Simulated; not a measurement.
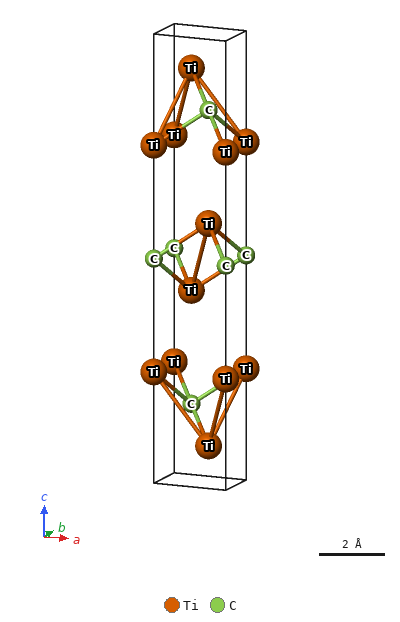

**Figure 1.** The input geometry (ball-and-stick view of the cell 3 times as large as that of the calculation, set on its symmetry axes, seen slightly off an axis).

Geometry relaxation, with input and output: Ti₂C (part 1 of 2)

System: Ti₂C (3 atoms in the cell).
Method: DFT PBEsol, scalar-relativistic, plane waves, PAW, no spin polarisation.

The structure derives from a Materials Project entry. It belongs to a series of runs on one base structure; here: relaxed at 25 GPa.

**The input**
```yaml
crystal:
  lattice:
    - [1.5058894898, 0.8694257023, 4.6770852313]
    - [-1.5058894898, 0.8694257023, 4.6770852313]
    - [0.0, -1.7388514046, 4.6770852313]
  atoms:
    - { symbol: Ti, position: [0.2475896324, 0.2475896324, 0.2475896324] }
    - { symbol: Ti, position: [0.7524103676, 0.7524103676, 0.7524103676] }
    - { symbol: C, position: [0.5, 0.5, 0.5] }
basis:
  ecutwfc: 420
kpoints:
  mp_grid: { grid: [18, 18, 18] }
hamiltonian:
  xc: pbesol
scf:
  occupations: { method: fermi_dirac, width: 0.15 }
output:
  forces: true
  stress: true
  eigenvalues: true
relax:
  adjacent_minimum: "off"
  f_tol: 0.001
  max_steps: 60
  cell: { stress_tol: 0.02, p_target: 25.0 }
```

Machine: 1 thread of Intel Xeon (Granite Rapids), 192 GiB of memory available, shared host.

Launched with:
```bash
dft run input.yaml --threads 1 --pin off --max-ram 3072MiB --backend cpu --events-out ev --progress --plain --runs-dir out
```

**Output**
```
basis.fft_grid_basis auto: the FFT boxes are laid along the combinations [[1, 0, -1], [0, 1, -1], [0, 0, 1]] of the cell's own vectors, 3.012, 3.012 and 4.990 Å long. The dense box has 24×24×36 points. Along the cell's own vectors, as sized, it would have 36×36×36, 2.25 times as many. Of the 12 symmetry operations that the crystal satisfies within crystal.symmetry.tolerance (time reversal apart; of a slab, those that keep its plane) the dense box along the cell's own vectors carries 12, and the one as laid loses 8 of those. basis.fft_grid_basis: typed keeps the cell's own vectors: state it where this run's energies or levels are differenced outside the engine with another run's, or held beside a run that keeps those vectors.
band count auto-derived: 19 (N_el = 28.0; filled up to band 14; 18 by the electrons, moments and atoms)
Engine: dft, x86_64-unknown-linux-gnu
Pseudopotentials: kind: paw
Pseudopotential: Ti, paw, valence charge 12, recommended cutoff 420 eV (normal), Ti.paw
Pseudopotential: C, paw, valence charge 4, recommended cutoff 420 eV (normal), C.paw
Functional definition: PBEsol
  exchange = pbesol_x
  correlation = pbesol_c
Crystal: 3 atoms, lattice volume = 36.741 Å³
Basis set: ecut = 420 eV, 687 PW (Γ), FFT grids on a1−a3, a2−a3, a3, exchange–correlation on 48×48×72 points (8 copies of the dense FFT grid, shifted against one another)
Bands: 19, of which v1, the nominal top of the filled ones, is band 14 counted from 1 (13 counted from 0)
Symmetry: 12 space group operations
Space group: R-3m (ITA 166), of the structure as read, at distance tolerance 3.3e-5 Å
k-points: 580 of 5832
Non-local potential: Ti, projectors of the file, l = 0: 3, l = 1: 2, l = 2: 3, l = 3: 1
Non-local potential: C, projectors of the file, l = 0: 2, l = 1: 2, l = 2: 1
PAW form: soft (Blöchl's): semilocal exchange-correlation on the pseudo side does not see the compensation charge
PAW frozen core: Ti, regenerated for the run's functional, and the local potential with it (the file was generated under x = pbe(κ = 0.804, μ = 0.2195149727645171), c = pbe(β = 0.06672455060314922))
PAW frozen core: C, regenerated for the run's functional, and the local potential with it (the file was generated under x = pbe(κ = 0.804, μ = 0.2195149727645171), c = pbe(β = 0.06672455060314922))
PAW one-centre angular grid: Ti, 590 points (default); XC on 64 Gauss nodes
PAW one-centre angular grid: C, 110 points (default); XC on 64 Gauss nodes
Initial density: superposition of atomic densities (neutral atoms: chi_scale 0, normalization atom), corrected by the library's trained network
Initial wavefunctions: pseudopotential atomic-orbital guess
Functional: x = pbesol(κ = 0.804, μ = 0.12345679012345678), c = pbesol(β = 0.046)
SCF iter   1: F=—  HF=-5196.633982 eV  |F-HF|=—  |Δ(HF+E_count)|=         —  Δρ=8.42e-3  dr2=1.71e-2  ethr=1.77e-3  ⟨swp⟩=4.4  Hψ=46724  notcnv=0
preconditioner: auto → Kerker (q_TF=auto, 2.608 Å⁻¹)  [metal: Δε(μ)=0.005 eV  Ē_g=5.921 eV  σ=0.150 eV  W_gap=0.01  n_scr=14 (ndim 8)  ℏωp=21.2 eV  f_vac=0.000  D(μ)=1.65/eV (n_scr^D=16)]
SCF iter   2: F=—  HF=-5196.629193 eV  |F-HF|=—  |Δ(HF+E_count)|=   4.79e-3  Δρ=4.37e-3  dr2=5.72e-3  ethr=6.11e-5  ⟨swp⟩=1.0  Hψ=15691  notcnv=0
SCF iter   3: F=—  HF=-5196.627716 eV  |F-HF|=—  |Δ(HF+E_count)|=   1.48e-3  Δρ=8.50e-4  dr2=4.63e-4  ethr=2.04e-5  ⟨swp⟩=2.1  Hψ=14330  notcnv=0
SCF iter   4: F=—  HF=-5196.627632 eV  |F-HF|=—  |Δ(HF+E_count)|=   8.35e-5  Δρ=2.64e-4  dr2=3.62e-5  ethr=1.65e-6  ⟨swp⟩=2.0  Hψ=13925  notcnv=0
SCF iter   5: F=—  HF=-5196.627622 eV  |F-HF|=—  |Δ(HF+E_count)|=   1.03e-5  Δρ=6.04e-5  dr2=2.25e-6  ethr=1.29e-7  ⟨swp⟩=2.0  Hψ=14646  notcnv=0
SCF iter   6: F=-5196.627622 eV  HF=-5196.627622 eV  |F-HF|=4.05e-8  |Δ(HF+E_count)|=   3.79e-7  Δρ=1.65e-5  dr2=8.86e-8  ethr=3.57e-10  ⟨swp⟩=3.0  Hψ=41566  notcnv=0
SCF 1 converged in 6 iterations: F = -5196.627622 eV  dr2 = 8.86e-8
  greatest PAW one-centre occupation: 0.999 electrons in one spin orbital (limit 2), on the Ti atom at site 1 (counted from 0), in its partial waves of l = 0
relax step   1: F+E_penalty+E_count = -5196.62762164 eV  Δ(F+E_penalty+E_count) = +0.000e0 eV  max|allowed force component| = 1.687e-4 eV/Å  Δτ_max = 0.0000 Å  P = +7.999 GPa  Ω = 36.741 Å³  (6 SCF iters, dr2 threshold 1.00e-7 eV, accepted)
Crystal: 3 atoms, lattice volume = 32.862 Å³
Basis set: ecut = 420 eV, 645 PW (Γ), FFT grids on a1−a3, a2−a3, a3, exchange–correlation on 48×48×72 points (8 copies of the dense FFT grid, shifted against one another)
Initial density: handed on by an earlier stage of this run
Initial wavefunctions: those handed on with the density
iter 1 solved again at ethr=2.24e-4 eV; its pass at ethr=3.10e-3 eV (dr2=6.27e-2 eV) is discarded
SCF iter   1: F=—  HF=-5196.154297 eV  |F-HF|=—  |Δ(HF+E_count)|=         —  Δρ=1.10e-2  dr2=6.33e-2  ethr=2.24e-4  ⟨swp⟩=1.0  Hψ=69112  notcnv=0
preconditioner: auto → Kerker (q_TF=auto, 2.656 Å⁻¹)  [metal: Δε(μ)=0.003 eV  Ē_g=6.243 eV  σ=0.150 eV  W_gap=0.01  n_scr=14 (ndim 8)  ℏωp=22.4 eV  f_vac=0.000  D(μ)=1.38/eV (n_scr^D=14)]
SCF iter   2: F=—  HF=-5196.144361 eV  |F-HF|=—  |Δ(HF+E_count)|=   9.94e-3  Δρ=6.16e-3  dr2=2.75e-2  ethr=2.24e-4  ⟨swp⟩=1.2  Hψ=11124  notcnv=0
SCF iter   3: F=—  HF=-5196.137436 eV  |F-HF|=—  |Δ(HF+E_count)|=   6.92e-3  Δρ=1.27e-3  dr2=9.22e-4  ethr=9.83e-5  ⟨swp⟩=2.0  Hψ=13903  notcnv=0
SCF iter   4: F=—  HF=-5196.137129 eV  |F-HF|=—  |Δ(HF+E_count)|=   3.07e-4  Δρ=4.34e-4  dr2=5.99e-5  ethr=3.29e-6  ⟨swp⟩=2.0  Hψ=14577  notcnv=0
SCF iter   5: F=—  HF=-5196.137116 eV  |F-HF|=—  |Δ(HF+E_count)|=   1.31e-5  Δρ=7.64e-5  dr2=1.59e-6  ethr=2.14e-7  ⟨swp⟩=2.0  Hψ=14530  notcnv=0
SCF iter   6: F=-5196.137116 eV  HF=-5196.137116 eV  |F-HF|=4.58e-8  |Δ(HF+E_count)|=   3.31e-7  Δρ=1.92e-5  dr2=1.12e-7  ethr=1.07e-9  ⟨swp⟩=5.1  Hψ=49352  notcnv=0
SCF 2 converged in 6 iterations: F = -5196.137116 eV  dr2 = 1.12e-7
relax step   2: F+E_penalty+E_count = -5196.13711599 eV  Δ(F+E_penalty+E_count) = +4.905e-1 eV  max|allowed force component| = 8.705e-1 eV/Å  Δτ_max = 0.0802 Å  P = +29.874 GPa  Ω = 32.862 Å³  energy of the carried Pulay correction = +3.790e-3 eV  (6 SCF iters, dr2 threshold 3.00e-7 eV, accepted)
Crystal: 3 atoms, lattice volume = 34.071 Å³
Basis set: ecut = 420 eV, 651 PW (Γ), FFT grids on a1−a3, a2−a3, a3, exchange–correlation on 48×48×72 points (8 copies of the dense FFT grid, shifted against one another)
iter 1 solved again at ethr=1.60e-4 eV; its pass at ethr=3.10e-3 eV (dr2=4.48e-2 eV) is discarded
SCF iter   1: F=—  HF=-5196.383720 eV  |F-HF|=—  |Δ(HF+E_count)|=         —  Δρ=7.00e-3  dr2=4.47e-2  ethr=1.60e-4  ⟨swp⟩=1.0  Hψ=68796  notcnv=0
preconditioner: auto → Kerker (q_TF=auto, 2.641 Å⁻¹)  [metal: Δε(μ)=0.008 eV  Ē_g=6.183 eV  σ=0.150 eV  W_gap=0.01  n_scr=14 (ndim 8)  ℏωp=22.0 eV  f_vac=0.000  D(μ)=1.43/eV (n_scr^D=14)]
SCF iter   2: F=—  HF=-5196.377441 eV  |F-HF|=—  |Δ(HF+E_count)|=   6.28e-3  Δρ=3.92e-3  dr2=1.63e-2  ethr=1.60e-4  ⟨swp⟩=1.0  Hψ=11029  notcnv=0
SCF iter   3: F=—  HF=-5196.373217 eV  |F-HF|=—  |Δ(HF+E_count)|=   4.22e-3  Δρ=8.46e-4  dr2=7.55e-4  ethr=5.84e-5  ⟨swp⟩=2.0  Hψ=13724  notcnv=0
SCF iter   4: F=—  HF=-5196.373005 eV  |F-HF|=—  |Δ(HF+E_count)|=   2.12e-4  Δρ=2.82e-4  dr2=2.37e-5  ethr=2.70e-6  ⟨swp⟩=2.0  Hψ=14058  notcnv=0
SCF iter   5: F=—  HF=-5196.373001 eV  |F-HF|=—  |Δ(HF+E_count)|=   3.46e-6  Δρ=7.24e-5  dr2=1.45e-6  ethr=8.46e-8  ⟨swp⟩=2.1  Hψ=15257  notcnv=0
SCF iter   6: F=-5196.373001 eV  HF=-5196.373001 eV  |F-HF|=3.49e-8  |Δ(HF+E_count)|=   2.63e-7  Δρ=1.42e-5  dr2=7.88e-8  ethr=1.07e-9  ⟨swp⟩=5.1  Hψ=45431  notcnv=0
SCF 3 converged in 6 iterations: F = -5196.373001 eV  dr2 = 7.88e-8
relax step   3: F+E_penalty+E_count = -5196.37300113 eV  Δ(F+E_penalty+E_count) = -2.359e-1 eV  max|allowed force component| = 7.065e-2 eV/Å  Δτ_max = 0.0421 Å  P = +23.415 GPa  Ω = 34.071 Å³  energy of the carried Pulay correction = +2.563e-3 eV  (6 SCF iters, dr2 threshold 3.00e-7 eV, accepted)
Crystal: 3 atoms, lattice volume = 33.935 Å³
iter 1 solved again at ethr=1.68e-6 eV; its pass at ethr=3.10e-3 eV (dr2=4.71e-4 eV) is discarded
SCF iter   1: F=—  HF=-5196.352922 eV  |F-HF|=—  |Δ(HF+E_count)|=         —  Δρ=9.36e-4  dr2=4.38e-4  ethr=1.68e-6  ⟨swp⟩=2.2  Hψ=65263  notcnv=0
preconditioner: auto → Kerker (q_TF=auto, 2.642 Å⁻¹)  [metal: Δε(μ)=0.005 eV  Ē_g=6.168 eV  σ=0.150 eV  W_gap=0.01  n_scr=14 (ndim 8)  ℏωp=22.1 eV  f_vac=0.000  D(μ)=1.44/eV (n_scr^D=14)]
SCF iter   2: F=—  HF=-5196.352845 eV  |F-HF|=—  |Δ(HF+E_count)|=   7.75e-5  Δρ=3.37e-4  dr2=6.14e-5  ethr=1.57e-6  ⟨swp⟩=2.0  Hψ=13373  notcnv=0
SCF iter   3: F=—  HF=-5196.352833 eV  |F-HF|=—  |Δ(HF+E_count)|=   1.19e-5  Δρ=6.25e-5  dr2=1.66e-6  ethr=2.19e-7  ⟨swp⟩=2.0  Hψ=13529  notcnv=0
iter 4 did not close the SCF: its close was put off for the readings that it lacked (scf_convergence_deferred on its scf_iter line)
SCF iter   4: F=-5196.352833 eV  HF=-5196.352833 eV  |F-HF|=1.15e-7  |Δ(HF+E_count)|=   1.70e-7  Δρ=2.15e-5  dr2=1.77e-7  ethr=5.94e-9  ⟨swp⟩=2.0  Hψ=12706  notcnv=0
iter 5 did not close the SCF: its close was put off for the readings that it lacked (scf_convergence_deferred on its scf_iter line)
SCF iter   5: F=-5196.352833 eV  HF=-5196.352833 eV  |F-HF|=1.09e-8  |Δ(HF+E_count)|=   5.37e-8  Δρ=4.83e-6  dr2=1.49e-8  ethr=6.31e-10  ⟨swp⟩=2.1  Hψ=14437  notcnv=0
SCF iter   6: F=-5196.352833 eV  HF=-5196.352833 eV  |F-HF|=1.77e-10  |Δ(HF+E_count)|=   2.45e-9  Δρ=1.03e-6  dr2=3.16e-10  ethr=5.33e-11  ⟨swp⟩=2.0  Hψ=32601  notcnv=0
SCF 4 converged in 6 iterations: F = -5196.352833 eV  dr2 = 3.16e-10
relax step   4: F+E_penalty+E_count = -5196.35283283 eV  Δ(F+E_penalty+E_count) = +2.017e-2 eV  max|allowed force component| = 3.005e-2 eV/Å  Δτ_max = 0.0002 Å  P = +24.596 GPa  Ω = 33.935 Å³  energy of the carried Pulay correction = +2.701e-3 eV  (6 SCF iters, dr2 threshold 3.00e-7 eV, accepted)
Crystal: 3 atoms, lattice volume = 33.897 Å³
iter 1 solved again at ethr=5.26e-7 eV; its pass at ethr=3.10e-3 eV (dr2=1.47e-4 eV) is discarded
SCF iter   1: F=—  HF=-5196.347149 eV  |F-HF|=—  |Δ(HF+E_count)|=         —  Δρ=4.70e-4  dr2=1.33e-4  ethr=5.26e-7  ⟨swp⟩=1.0  Hψ=55631  notcnv=0
preconditioner: auto → Kerker (q_TF=auto, 2.643 Å⁻¹)  [metal: Δε(μ)=0.001 eV  Ē_g=6.170 eV  σ=0.150 eV  W_gap=0.00  n_scr=14 (ndim 8)  ℏωp=22.1 eV  f_vac=0.000  D(μ)=1.44/eV (n_scr^D=14)]
SCF iter   2: F=—  HF=-5196.347130 eV  |F-HF|=—  |Δ(HF+E_count)|=   1.96e-5  Δρ=1.87e-4  dr2=2.63e-5  ethr=4.75e-7  ⟨swp⟩=2.0  Hψ=12611  notcnv=0
SCF iter   3: F=—  HF=-5196.347124 eV  |F-HF|=—  |Δ(HF+E_count)|=   5.41e-6  Δρ=3.94e-5  dr2=1.43e-6  ethr=9.39e-8  ⟨swp⟩=2.0  Hψ=13458  notcnv=0
iter 4 did not close the SCF: its close was put off for the readings that it lacked (scf_convergence_deferred on its scf_iter line)
SCF iter   4: F=-5196.347124 eV  HF=-5196.347124 eV  |F-HF|=6.09e-8  |Δ(HF+E_count)|=   3.58e-7  Δρ=9.95e-6  dr2=7.89e-8  ethr=5.09e-9  ⟨swp⟩=2.0  Hψ=13679  notcnv=0
iter 5 did not close the SCF: its close was put off for the readings that it lacked (scf_convergence_deferred on its scf_iter line)
SCF iter   5: F=-5196.347124 eV  HF=-5196.347124 eV  |F-HF|=2.28e-9  |Δ(HF+E_count)|=   2.40e-8  Δρ=3.01e-6  dr2=3.58e-9  ethr=2.82e-10  ⟨swp⟩=2.0  Hψ=14046  notcnv=0
SCF iter   6: F=-5196.347124 eV  HF=-5196.347124 eV  |F-HF|=6.46e-11  |Δ(HF+E_count)|=  6.54e-10  Δρ=5.66e-7  dr2=1.26e-10  ethr=1.28e-11  ⟨swp⟩=1.2  Hψ=28558  notcnv=0
SCF 5 converged in 6 iterations: F = -5196.347124 eV  dr2 = 1.26e-10
relax step   5: F+E_penalty+E_count = -5196.34712380 eV  Δ(F+E_penalty+E_count) = +5.709e-3 eV  max|allowed force component| = 1.163e-3 eV/Å  Δτ_max = 0.0008 Å  P = +25.005 GPa  Ω = 33.897 Å³  energy of the carried Pulay correction = +2.739e-3 eV  (6 SCF iters, dr2 threshold 3.00e-7 eV, accepted)
Crystal: 3 atoms, lattice volume = 33.898 Å³
iter 1 solved again at ethr=5.10e-10 eV; its pass at ethr=3.10e-3 eV (dr2=1.43e-7 eV) is discarded
SCF iter   1: F=—  HF=-5196.347202 eV  |F-HF|=—  |Δ(HF+E_count)|=         —  Δρ=1.25e-5  dr2=1.39e-7  ethr=5.10e-10  ⟨swp⟩=2.0  Hψ=63899  notcnv=0
preconditioner: auto → Kerker (q_TF=auto, 2.643 Å⁻¹)  [metal: Δε(μ)=0.003 eV  Ē_g=6.166 eV  σ=0.150 eV  W_gap=0.00  n_scr=14 (ndim 8)  ℏωp=22.1 eV  f_vac=0.000  D(μ)=1.44/eV (n_scr^D=14)]
SCF iter   2: F=—  HF=-5196.347205 eV  |F-HF|=—  |Δ(HF+E_count)|=   2.46e-6  Δρ=6.45e-6  dr2=4.34e-8  ethr=4.98e-10  ⟨swp⟩=1.9  Hψ=11777  notcnv=0
SCF iter   3: F=—  HF=-5196.347205 eV  |F-HF|=—  |Δ(HF+E_count)|=   1.16e-8  Δρ=1.74e-6  dr2=3.57e-9  ethr=1.55e-10  ⟨swp⟩=2.0  Hψ=13528  notcnv=0
SCF iter   4: F=—  HF=-5196.347205 eV  |F-HF|=—  |Δ(HF+E_count)|=   1.07e-9  Δρ=4.99e-7  dr2=8.88e-11  ethr=1.28e-11  ⟨swp⟩=2.0  Hψ=13903  notcnv=0
iter 5 did not close the SCF: its close was put off for the readings that it lacked (scf_convergence_deferred on its scf_iter line)
SCF iter   5: F=-5196.347205 eV  HF=-5196.347205 eV  |F-HF|=0.00e0  |Δ(HF+E_count)|=  3.09e-11  Δρ=1.54e-7  dr2=5.43e-12  ethr=1.00e-12  ⟨swp⟩=2.6  Hψ=14013  notcnv=0
SCF iter   6: F=-5196.347205 eV  HF=-5196.347205 eV  |F-HF|=0.00e0  |Δ(HF+E_count)|=    0.00e0  Δρ=2.84e-8  dr2=2.58e-13  ethr=1.00e-12  ⟨swp⟩=2.4  Hψ=32950  notcnv=0
SCF 6 converged in 6 iterations: F = -5196.347205 eV  dr2 = 2.58e-13
relax step   6: F+E_penalty+E_count = -5196.34720479 eV  Δ(F+E_penalty+E_count) = -8.099e-5 eV  max|allowed force component| = 2.022e-4 eV/Å  Δτ_max = 0.0000 Å  P = +24.999 GPa  Ω = 33.898 Å³  energy of the carried Pulay correction = +2.738e-3 eV  (6 SCF iters, dr2 threshold 8.46e-11 eV, accepted)
Basis set: ecut = 420 eV, 651 PW (Γ), FFT grids on a1−a3, a2−a3, a3, exchange–correlation on 40×40×72 points (8 copies of the dense FFT grid, shifted against one another)
Initial wavefunctions: pseudopotential atomic-orbital guess (no wavefunctions were taken with the density)
iter 1 solved again at ethr=1.19e-8 eV; its pass at ethr=3.10e-3 eV (dr2=3.32e-6 eV) is discarded
SCF iter   1: F=—  HF=-5196.345196 eV  |F-HF|=—  |Δ(HF+E_count)|=         —  Δρ=2.06e-4  dr2=2.41e-6  ethr=1.19e-8  ⟨swp⟩=2.0  Hψ=72392  notcnv=0
SCF iter   2: F=—  HF=-5196.345206 eV  |F-HF|=—  |Δ(HF+E_count)|=   1.01e-5  Δρ=1.09e-4  dr2=5.34e-7  ethr=8.62e-9  ⟨swp⟩=2.0  Hψ=13340  notcnv=0
SCF iter   3: F=—  HF=-5196.345207 eV  |F-HF|=—  |Δ(HF+E_count)|=   5.84e-7  Δρ=1.48e-5  dr2=9.99e-9  ethr=1.91e-9  ⟨swp⟩=2.0  Hψ=13340  notcnv=0
SCF iter   4: F=—  HF=-5196.345207 eV  |F-HF|=—  |Δ(HF+E_count)|=   9.68e-9  Δρ=8.83e-7  dr2=1.18e-10  ethr=3.57e-11  ⟨swp⟩=2.7  Hψ=17728  notcnv=0
SCF iter   5: F=—  HF=-5196.345207 eV  |F-HF|=—  |Δ(HF+E_count)|=  9.19e-11  Δρ=1.95e-7  dr2=1.23e-11  ethr=1.00e-12  ⟨swp⟩=2.0  Hψ=13470  notcnv=0
SCF iter   6: F=-5196.345207 eV  HF=-5196.345207 eV  |F-HF|=0.00e0  |Δ(HF+E_count)|=  2.73e-12  Δρ=3.68e-8  dr2=5.06e-13  ethr=1.00e-12  ⟨swp⟩=4.6  Hψ=38291  notcnv=0
SCF 7 converged in 6 iterations: F = -5196.345207 eV  dr2 = 5.06e-13
```

Cost: the PBEsol cell relaxation behind this (3 atoms in its input) took 99 s (wall time) on one thread of Intel Xeon 6975P-C (Granite Rapids). The machine was shared, so the time is rough. The program was a development build.
